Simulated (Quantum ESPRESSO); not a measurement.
# Sr(111): what the surface adds to the bands

A film of Sr (space group Fm3̄m) with (111) faces, 6 atomic planes thick (a = 4.303 Å in the plane). The left map weighs each state by its share in the outer layers of one face and the vacuum above them, the right one by its share in a slice in the middle. Taken from a PBE calculation by Quantum ESPRESSO (a plane-wave cutoff of 544 eV and 12 × 12 × 1 k-points). Zero is the Fermi level.

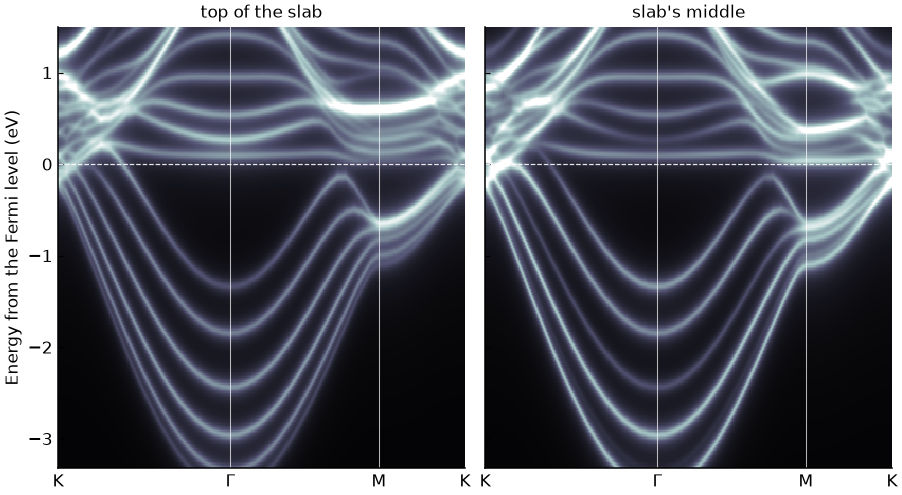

**Which states would you call surface states, and how can you tell?** Those with their weight in the outer layers and next to none in the middle, such as the level at 0.60 eV at M.

**Why are there so many separate lines?** The slab is 6 atomic planes thick, so each bulk band appears as a bundle of standing waves across the film.

Levels at the labelled points that keep to the outer layers:

| point | energy (eV) | weight in the two outer regions (%) | weight in the middle region (%) |
| --- | --- | --- | --- |
| M | 0.60 | 97 | 0 |
| K | 1.19 | 79 | 3 |
| K | 1.23 | 74 | 5 |
| Γ | 0.26 | 69 | 5 |

For comparison, half of all levels shown have more than 37 % of their weight in the outer regions and more than 15 % in the middle one. In a film of 6 planes other surface states can reach the middle too and so miss this list.

For this picture levels are drawn 100 meV wide (full width at half height), and joined by number between the computed points, so a crossing can look like a narrow gap; bright means much weight. Each panel has its own colour scale. Spin–orbit coupling is left out.

Wall times in the study that this comes from, which may hold more runs than are used here (Quantum ESPRESSO's pw.x, PBE, Sr, 6 atoms, cutoff 544.2 eV), all on 4 MPI ranks of Intel Xeon Platinum 8488C (Sapphire Rapids), shared host:

| run | k-mesh | wall time |
| --- | --- | --- |
| SCF | 12×12×1 | 84 s |
| bands at fixed density | – | 2.3 min |

Each time is that of one step. Some steps read the files of earlier runs, which need not all be listed here.

[This study's Quantum ESPRESSO runs used version 7.5.]
